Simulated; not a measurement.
# Diffusion barrier of Li in Si, part 2 of 2

How high is the barrier in Si when interstitial Li hops to an equivalent place? Supercell of 16 sites with charge +1; relaxed ends, then a climbing-image band.

DFT LDA, scalar-relativistic, plane waves, PAW. Earlier steps stand in the parts before.

**6. The defect cell, relaxed**

The supercell's rows are 0 -2 2; 0 0 2; -2 0 2 in vectors of the relaxed cell. Atom 17 is the Li that will move.

Input file input.yaml:

```yaml
crystal:
  lattice:
    - [0.0, 5.401942273, -5.401942273]
    - [5.401942273, 5.401942273, 0.0]
    - [5.401942273, 0.0, -5.401942273]
  atoms:
    - { symbol: Si, position: [0.125, 0.125, 0.125] }
    - { symbol: Si, position: [0.125, 0.625, 0.125] }
    - { symbol: Si, position: [0.625, 0.125, 0.125] }
    - { symbol: Si, position: [0.625, 0.625, 0.125] }
    - { symbol: Si, position: [0.125, 0.125, 0.625] }
    - { symbol: Si, position: [0.125, 0.625, 0.625] }
    - { symbol: Si, position: [0.625, 0.125, 0.625] }
    - { symbol: Si, position: [0.625, 0.625, 0.625] }
    - { symbol: Si, position: [0.25, 0.75, 0.25] }
    - { symbol: Si, position: [0.25, 0.25, 0.25] }
    - { symbol: Si, position: [0.75, 0.75, 0.25] }
    - { symbol: Si, position: [0.75, 0.25, 0.25] }
    - { symbol: Si, position: [0.25, 0.75, 0.75] }
    - { symbol: Si, position: [0.25, 0.25, 0.75] }
    - { symbol: Si, position: [0.75, 0.75, 0.75] }
    - { symbol: Si, position: [0.75, 0.25, 0.75] }
    - { symbol: Li, position: [-0.0162110821, 0.0093107881, 0.0157250322] }
total_charge: 1
basis:
  ecutwfc: 420
  xc_grid: 2
kpoints:
  mp_grid: { grid: [3, 3, 3], shift: [0.0, 0.0, 0.0] }
hamiltonian:
  xc: lda
scf:
  occupations: { method: gaussian, width: 0.02 }
output:
  forces: true
  stress: false
  eigenvalues: true
  write_density: true
  write_potential: true
  elf: true
  volumetric_format: npy
relax:
  adjacent_minimum: "off"
  f_tol: 0.02
  max_steps: 60
```

Command:

```sh
dft run input.yaml --threads 4 --pin off --max-ram 10240MiB --backend cpu --events-out ev --progress --plain --runs-dir out
```

What it wrote, cut to the lines that bear on the results:

```text
Warning: RAYON_NUM_THREADS=4 ignored (pool sized by the plan → 4); use --threads N
[...]
Pseudopotentials: kind: paw
Pseudopotential: Si, paw, valence charge 4, recommended cutoff 420 eV (normal), Si.paw
Pseudopotential: Li, paw, valence charge 3, recommended cutoff 420 eV (normal), Li.paw
Functional definition: SPW92
[...]
Crystal: 17 atoms, lattice volume = 315.268 Å³
Basis set: ecut = 420 eV, 6183 PW (Γ), exchange–correlation on 108×108×108 points (8 copies of the dense FFT grid, shifted against one another)
Bands: 50, of which v1, the nominal top of the filled ones, is band 33 counted from 1 (32 counted from 0)
Symmetry: 1 space group operations
Space group: P1 (ITA 1), of the structure as read, at distance tolerance 6.8e-5 Å
k-points: 14 of 27 (time reversal used)
[...]
    - { symbol: Si, position: [0.12156158469847878, 0.6263660168090626, 0.6267238227910545] }
    - { symbol: Si, position: [0.6249738473278439, 0.12288157638752306, 0.6267547358693617] }
    - { symbol: Si, position: [0.6249447128066873, 0.6263765643085604, 0.6267335769391827] }
    - { symbol: Si, position: [0.2511027279380406, 0.7485833983335425, 0.2528424752297829] }
    - { symbol: Si, position: [0.24890932649725447, 0.2506255724998914, 0.25106446483604583] }
    - { symbol: Si, position: [0.7470339342977026, 0.7485936811276421, 0.25285286131668455] }
    - { symbol: Si, position: [0.747070313570647, 0.25253162949715735, 0.2528770356725848] }
    - { symbol: Si, position: [0.2510613248782391, 0.7485383778733032, 0.7489357056112524] }
    - { symbol: Si, position: [0.2510933714127488, 0.252483945741669, 0.748964801165815] }
    - { symbol: Si, position: [0.7491610367458684, 0.7504823645946173, 0.7508113493061629] }
    - { symbol: Si, position: [0.7470212330568167, 0.25249525002224715, 0.7489739448707111] }
    - { symbol: Li, position: [-0.0011634526739527657, 0.0006683785310394203, 0.0011267839637171904] }
```

Wall time 23 s (4 threads of Arm Neoverse V2, shared host); peak memory 0.72 GiB.

Step by step:

```
step  energy from step 1 (eV/cell)  largest force component (eV/Å)
   1                        0.0000                          0.8269
   2                       -0.1426                          0.3284
   3                       -0.1604                          0.0632
   4                       -0.1621                          0.0029
```

Step 1 is the start.

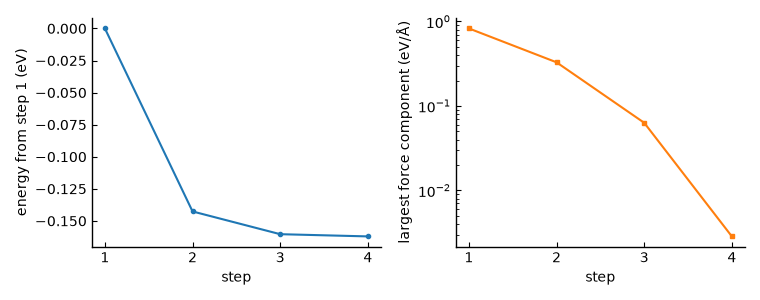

How energy and force went from step to step.

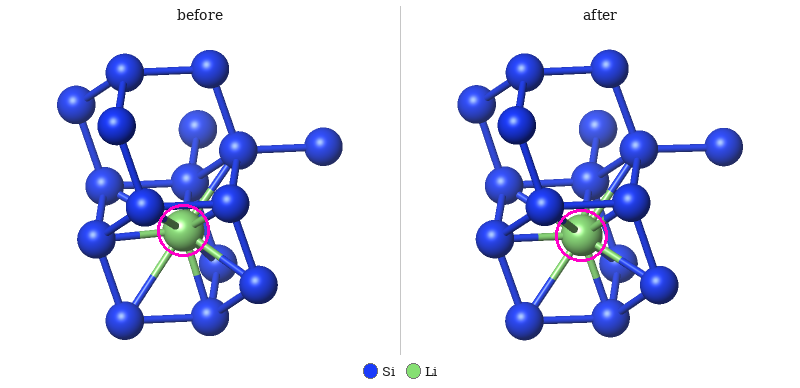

The structure before (left) and after (right), drawn at the same scale. Each atom of the cell is drawn once, at one copy chosen for all pictures, so bonds across the cell's faces may be missing.

Largest move: Li17, 0.13 Å.

For the maps the cell is shifted so that the defect's site lies at its middle.

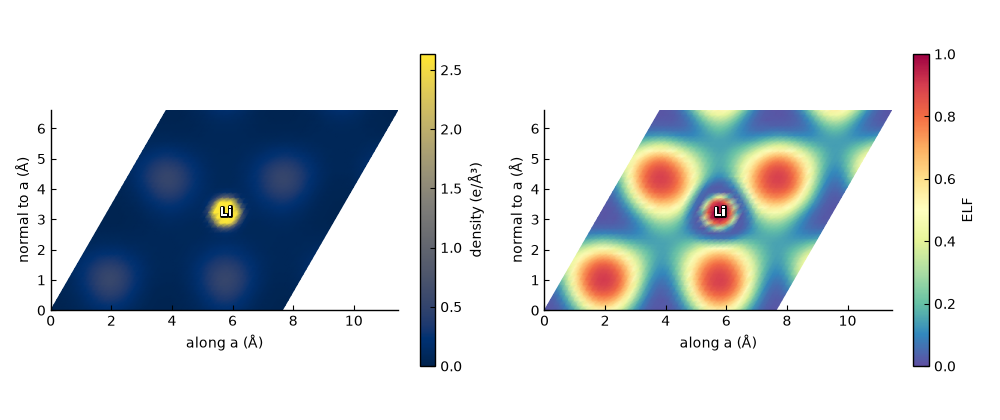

Density (left) and ELF (right) in a lattice plane of the grid's cell (edges 7.64 and 7.64 Å, at 0.488 of the third edge), which holds Li. Only atoms in the plane are labelled; the density scale stops at 2.63 e/Å³. Both are smooth fields of the valence electrons: close to the nuclei they are not physical.

Outside the cores ELF peaks at 0.96 on the Si–Si line, 1.2 Å from Si.

**7. The band, a jump of 2.35 Å**

The first end is the relaxed cell above; the second is its image under a symmetry operation of the host.

Input file input.yaml:

```yaml
crystal:
  lattice:
    - [0.0, 5.401942273, -5.401942273]
    - [5.401942273, 5.401942273, 0.0]
    - [5.401942273, 0.0, -5.401942273]
  atoms:
    - { symbol: Si, position: [0.1264882305, 0.1265591354, 0.1265756663] }
    - { symbol: Si, position: [0.1264305276, 0.6171644971, 0.1265267953] }
    - { symbol: Si, position: [0.6168695211, 0.1265785346, 0.1265937111] }
    - { symbol: Si, position: [0.6250229211, 0.6250375078, 0.1214814391] }
    - { symbol: Si, position: [0.1264113567, 0.1264879047, 0.6172423635] }
    - { symbol: Si, position: [0.1216023046, 0.6249947263, 0.6249951229] }
    - { symbol: Si, position: [0.6250145673, 0.1215102858, 0.625026036] }
    - { symbol: Si, position: [0.6249854327, 0.6250052737, 0.6250048771] }
    - { symbol: Si, position: [0.2511434479, 0.7472121078, 0.2511137754] }
    - { symbol: Si, position: [0.2489500464, 0.2492542819, 0.249335765] }
    - { symbol: Si, position: [0.7470746542, 0.7472223906, 0.2511241615] }
    - { symbol: Si, position: [0.7471110335, 0.2511603389, 0.2511483358] }
    - { symbol: Si, position: [0.2511020448, 0.7471670873, 0.7472070057] }
    - { symbol: Si, position: [0.2511340913, 0.2511126552, 0.7472361013] }
    - { symbol: Si, position: [0.7492017567, 0.749111074, 0.7490826494] }
    - { symbol: Si, position: [0.747061953, 0.2511239595, 0.747245245] }
    - { symbol: Li, position: [-0.0011227327, -0.000702912, -0.0006019159] }
total_charge: 1
basis:
  ecutwfc: 420
  xc_grid: 2
kpoints:
  mp_grid: { grid: [3, 3, 3], shift: [0.0, 0.0, 0.0] }
hamiltonian:
  xc: lda
scf:
  occupations: { method: gaussian, width: 0.02 }
output:
  forces: true
neb:
  images: 3
  f_tol: 0.05
  max_iterations: 70
  order_check: false
  final_atoms:
    - { symbol: Si, position: [0.1278889665, 0.1238396611, 0.1244197082] }
    - { symbol: Si, position: [0.1257982433, 0.625888926, 0.1223954802] }
    - { symbol: Si, position: [0.6238659087, 0.1238873448, 0.1244828478] }
    - { symbol: Si, position: [0.6238565521, 0.6277878922, 0.124469331] }
    - { symbol: Si, position: [0.127938047, 0.1238760405, 0.6204311575] }
    - { symbol: Si, position: [0.1279253458, 0.6277776094, 0.6204212063] }
    - { symbol: Si, position: [0.6260499536, 0.1257457181, 0.6225400933] }
    - { symbol: Si, position: [0.6238979552, 0.6278329127, 0.6204761379] }
    - { symbol: Si, position: [0.2499770789, 0.7499624922, 0.2465418679] }
    - { symbol: Si, position: [0.2499854327, 0.2534897142, 0.2465508891] }
    - { symbol: Si, position: [0.7533976954, 0.7500052737, 0.2465921538] }
    - { symbol: Si, position: [0.7485117695, 0.2484408646, 0.2546230322] }
    - { symbol: Si, position: [0.2500145673, 0.7499947263, 0.7499955836] }
    - { symbol: Si, position: [0.2581304789, 0.2484214654, 0.7450417668] }
    - { symbol: Si, position: [0.7485694724, 0.7578355029, 0.7451218201] }
    - { symbol: Si, position: [0.7485886433, 0.2485120953, 0.7451416249] }
    - { symbol: Li, position: [-0.1238772673, 0.375702912, -0.1274275607] }
```

Command:

```sh
dft run input.yaml --threads 4 --pin off --max-ram 10240MiB --backend cpu --events-out ev --progress --plain --runs-dir out
```

What it wrote, cut to the lines that bear on the results:

```text
Warning: neb: disabling space-group detection — the band's intermediate images generally break the endpoint symmetry, so no spatial operation reduces the k-mesh or symmetrises the density, except that a semilocal band can use its path's symmetry ahead of convergence; time reversal is [...]
Warning: RAYON_NUM_THREADS=4 ignored (pool sized by the plan → 4); use --threads N
[...]
[... 4 set-up lines as earlier in the session ...]
[...]
parallel-image band execution: 3 concurrent image workers
NEB image 0
Crystal: 17 atoms, lattice volume = 315.268 Å³
Basis set: ecut = 420 eV, 6183 PW (Γ), exchange–correlation on 108×108×108 points (8 copies of the dense FFT grid, shifted against one another)
Bands: 50, of which v1, the nominal top of the filled ones, is band 33 counted from 1 (32 counted from 0)
[... 1 set-up line as earlier in the session ...]
k-points: 14 of 27 (time reversal used)
[...]
SCF iter   1: F=—  HF=-9946.808378 eV  |F-HF|=—  |Δ(HF+E_count)|=         —  Δρ=5.05e-3  dr2=1.30e-1  ethr=1.77e-3  ⟨swp⟩=7.1  Hψ=3524  notcnv=0  defer=31
[...]
NSCF: frozen V_eff on 14 k-points
NEB image 4
[...]
NSCF: frozen V_eff on 14 k-points
NEB end point (image 0): max|allowed force component| = 2.842e-3 eV/Å (the criterion of neb.relax_end_points is 1.000e-2)
NEB end point (image 4): max|allowed force component| = 2.843e-3 eV/Å (the criterion of neb.relax_end_points is 1.000e-2)
NEB image 1
[...]
NEB image 2
[...]
NEB image 3
[...]
NEB iter   1: max|band force component| = 8.221e-1 eV/Å  barrier→ = 0.7870 eV  barrier← = 0.7870 eV  Δτ_max = 0.0843 Å  (30 SCF iters)
NEB image 1
[...]
NEB image 2
[...]
NEB image 3
[...]
SCF iter   1: F=—  HF=-9946.467139 eV  |F-HF|=—  |Δ(HF+E_count)|=         —  Δρ=3.97e-3  dr2=4.15e-2  ethr=6.13e-5  ⟨swp⟩=6.2  Hψ=3898  notcnv=0  defer=3
```

**8. The log goes on: climbing-image band for the jump of Li by 2.35 Å**

The log, continued, cut to the lines that bear on the results:

```text
SCF iter   2: F=—  HF=-9946.459299 eV  |F-HF|=—  |Δ(HF+E_count)|=   7.84e-3  Δρ=2.18e-3  dr2=1.16e-2  ethr=6.13e-5  ⟨swp⟩=1.2  Hψ=703  notcnv=0
[...]
NEB iter   2: max|band force component| = 2.556e-1 eV/Å  barrier→ = 0.6158 eV  barrier← = 0.6158 eV  CI = image 2  Δτ_max = 0.0906 Å  (18 SCF iters)
[...]
NEB iter   3: max|band force component| = 5.140e-2 eV/Å  barrier→ = 0.5727 eV  barrier← = 0.5727 eV  CI = image 2  Δτ_max = 0.0099 Å  (18 SCF iters)
[...]
NEB iter   4: max|band force component| = 1.555e-2 eV/Å  barrier→ = 0.5719 eV  barrier← = 0.5719 eV  CI = image 2  Δτ_max = 0.0000 Å  (15 SCF iters)
SCF converged after 5 iterations
Free energy (F): -9946.187866 eV
[...]
E sigma→0 (E₀):  -9946.187866 eV
Fermi energy:    6.508518 eV
[...]
--- Forces (eV/Å), atoms counted from 1 ---
  atom   1  Si    -0.00000377    -0.00012077     0.00569833
[...]
    - { symbol: Si, position: [0.6347700569892657, 0.09569464801610861, 0.6330993177717005] }
    - { symbol: Si, position: [0.6241449657127145, 0.6199613429591225, 0.6224688868713713] }
    - { symbol: Si, position: [0.25085488975576953, 0.7550460354499591, 0.2491795382771954] }
    - { symbol: Si, position: [0.24022994330789102, 0.2793053459465338, 0.23856404031390196] }
    - { symbol: Si, position: [0.7432476811226513, 0.7550437366169681, 0.24917858638198076] }
    - { symbol: Si, position: [0.7438369470784656, 0.24589182751091643, 0.26475973101112743] }
    - { symbol: Si, position: [0.2508550450209766, 0.7550386668590001, 0.7415751823569454] }
    - { symbol: Si, position: [0.26642924627353676, 0.24589355259215862, 0.7421645230154637] }
    - { symbol: Si, position: [0.7586510207445218, 0.7240467699270613, 0.7569784657254948] }
    - { symbol: Si, position: [0.743840008260956, 0.24589854916743015, 0.7421664004047228] }
    - { symbol: Li, position: [-0.06250000679265336, 0.18750001268176889, -0.06416507538935098] }
```

It took 80 s on 4 threads of Arm Neoverse V2, shared host; peak memory 1.3 GiB.

**9. The band, image by image**

Images 0 and 4 are the ends. Energies count from image 0; the path length is the program's own measure over all atoms.

```
image  path (Å)  energy (eV)    Li17 x y z (Å)  band force (eV/Å)
    0     0.000       0.0000  -0.01 -0.01 0.01                  -
    1     0.626       0.2514    0.30 0.30 0.32              0.016
   2*     1.253       0.5719    0.67 0.68 0.68              0.011
    3     1.880       0.2514    1.03 1.05 1.05              0.016
    4     2.506       0.0000    1.34 1.36 1.36                  -
```

The star marks the climbing image.

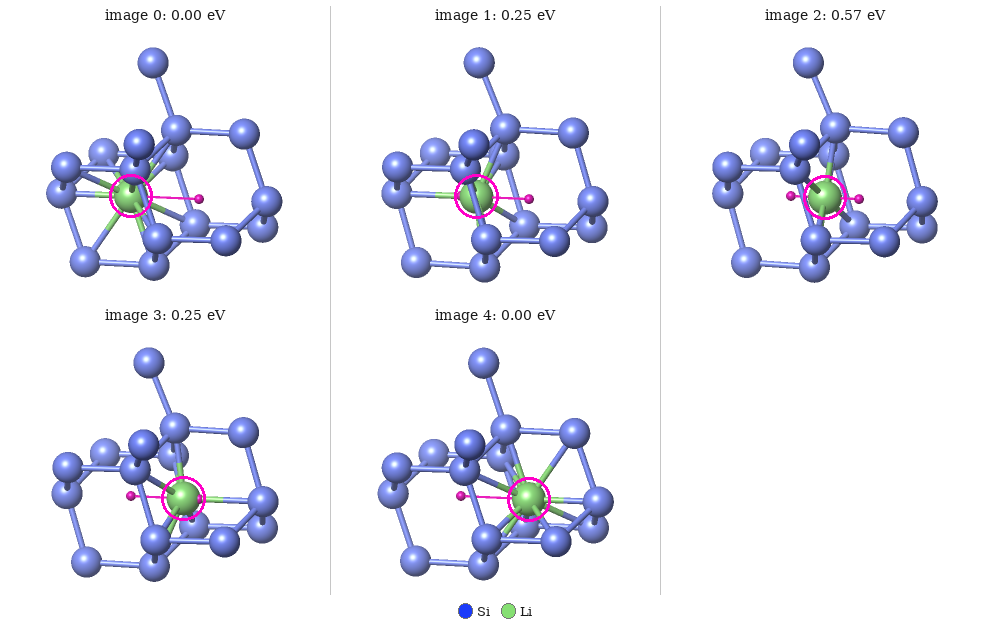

The images of the last band, seen slightly off an axis. Ringed: Li17. The magenta line is the track of the ringed atom over the whole band, with dots at its ends. Each atom of the cell is drawn once, at one copy chosen for all pictures, so bonds across the cell's faces may be missing; the others are paled. Sticks join atoms closer than a bonding distance in each image.

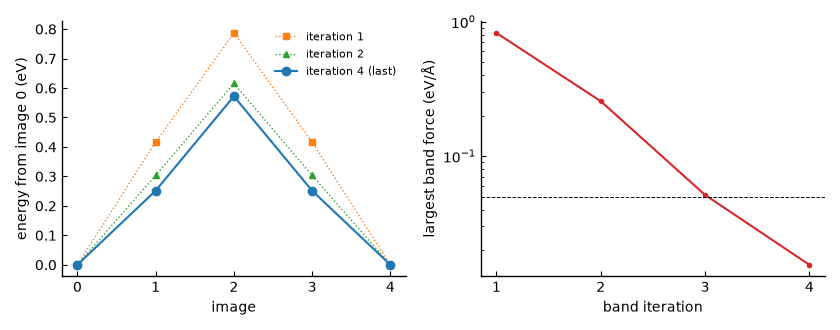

Left: energy of each image for early iterations and the last one (lines only join the points; early values far above the last band run off the scale). Right: the largest band force by iteration, with the threshold dashed.

The top of the band by iteration:

```
iteration  highest image above image 0 (eV)  largest band force (eV/Å)
        1                            0.7870                      0.822
        2                            0.6158                      0.256
        3                            0.5727                      0.051
        4                            0.5719                      0.016
```

Positions of all images (Å):

```xyz
17
Lattice="0.000 5.402 -5.402 5.402 5.402 0.000 5.402 0.000 -5.402" Properties=species:S:1:pos:R:3 pbc="T T T" image=0 dE=0.0000
Si    1.367    1.367   -1.367
Si    4.017    4.017   -1.366
Si    1.368    4.016   -4.016
Si    4.033    6.753   -4.033
Si    4.018    1.366   -4.017
Si    6.752    4.033   -4.033
Si    4.033    4.033   -6.753
Si    6.752    6.752   -6.752
Si    5.393    5.393   -2.713
Si    2.693    2.691   -2.692
Si    5.393    8.072   -5.392
Si    2.713    5.393   -5.393
Si    8.073    5.393   -5.393
Si    5.393    2.713   -5.393
Si    8.093    8.094   -8.094
Si    5.393    5.392   -8.072
Li   -0.007   -0.010    0.009
17
Lattice="0.000 5.402 -5.402 5.402 5.402 0.000 5.402 0.000 -5.402" Properties=species:S:1:pos:R:3 pbc="T T T" image=1 dE=0.2514
Si    1.402    1.407   -1.398
Si    4.121    4.125   -1.263
Si    1.402    3.990   -3.982
Si    4.041    6.722   -4.068
Si    3.986    1.406   -3.982
Si    6.717    4.045   -4.068
Si    3.955    3.959   -6.831
Si    6.717    6.722   -6.745
Si    5.425    5.429   -2.707
Si    2.786    2.790   -2.598
Si    5.425    8.083   -5.361
Si    2.735    5.358   -5.432
Si    8.078    5.429   -5.361
Si    5.354    2.739   -5.432
Si    8.016    8.020   -8.172
Si    5.354    5.358   -8.051
Li    0.299    0.303    0.317
17
Lattice="0.000 5.402 -5.402 5.402 5.402 0.000 5.402 0.000 -5.402" Properties=species:S:1:pos:R:3 pbc="T T T" image=2 dE=0.5719
Si    1.397    1.406   -1.408
Si    4.136    4.145   -1.248
Si    1.397    3.985   -3.987
Si    4.052    6.721   -4.074
Si    3.976    1.406   -3.987
Si    6.712    4.061   -4.074
Si    3.937    3.946   -6.849
Si    6.712    6.721   -6.734
Si    5.425    5.434   -2.701
Si    2.798    2.807   -2.586
Si    5.425    8.094   -5.361
Si    2.759    5.346   -5.448
Si    8.085    5.434   -5.361
Si    5.337    2.768   -5.448
Si    8.000    8.009   -8.187
Si    5.337    5.347   -8.027
Li    0.666    0.675    0.684
17
Lattice="0.000 5.402 -5.402 5.402 5.402 0.000 5.402 0.000 -5.402" Properties=species:S:1:pos:R:3 pbc="T T T" image=3 dE=0.2514
Si    1.381    1.395   -1.384
Si    4.120    4.134   -1.263
Si    1.381    4.013   -4.003
Si    4.058    6.725   -4.075
Si    3.999    1.394   -4.003
Si    6.711    4.072   -4.075
Si    3.948    3.962   -6.838
Si    6.711    6.725   -6.728
Si    5.419    5.433   -2.690
Si    2.779    2.793   -2.604
Si    5.419    8.109   -5.367
Si    2.748    5.346   -5.454
Si    8.095    5.433   -5.367
Si    5.332    2.762   -5.454
Si    8.016    8.030   -8.172
Si    5.332    5.346   -8.038
Li    1.034    1.048    1.052
17
Lattice="0.000 5.402 -5.402 5.402 5.402 0.000 5.402 0.000 -5.402" Properties=species:S:1:pos:R:3 pbc="T T T" image=4 dE=0.0000
Si    1.341    1.360   -1.363
Si    4.042    4.061   -1.341
Si    1.342    4.039   -4.043
Si    4.064    6.761   -4.042
Si    4.021    1.360   -4.043
Si    6.743    4.082   -4.043
Si    4.042    4.061   -6.745
Si    6.743    6.762   -6.722
Si    5.383    5.402   -2.682
Si    2.701    2.720   -2.682
Si    5.384    8.121   -5.402
Si    2.718    5.385   -5.419
Si    8.103    5.402   -5.402
Si    5.367    2.736   -5.419
Si    8.119    8.138   -8.069
Si    5.368    5.386   -8.069
Li    1.341    1.360    1.358
```

**10. Outcome**

The summary covers parts 1 to 2. Changes of volume or cell count from the first structure of part 1.

| quantity | value |
| --- | --- |
| relaxed cell (conventional) | a = 5.402 Å, b = 5.402 Å, c = 5.402 Å, α = 90.00°, β = 90.00°, γ = 90.00° |
| space group (0.01 Å) | Fd-3m (No. 227) |
| volume | 19.70 Å³/atom |
| barrier forwards | 0.572 eV |
| barrier backwards | 0.572 eV |
| second end relative to first | 0.000 eV |
| highest image | 2 of 0 to 4, climbing |
| band iterations | 4 |
| neighbours of Li at the start; at the top | 4 Si at 2.38 Å, 6 Si at 2.72 Å; 6 Si at 2.33 Å |
| step 5, run with xc_grid 4, n_extra_bands 8, accuracy medium, ecutwfc left out (against step 4) | 0.0 meV/atom |

In words: The relaxed volume is 2.3 % smaller than at the start. The top lies 0.57 eV above the first end, or 22 kT at room temperature; with a typical attempt rate of 10^13 per second that is roughly 10^3 events a second. Both ends agree in energy to 1 meV. The input switches the test of curvatures off, so the top was not shown to be a first-order saddle. In a cell of 16 sites the barrier is good to about a tenth of an eV.
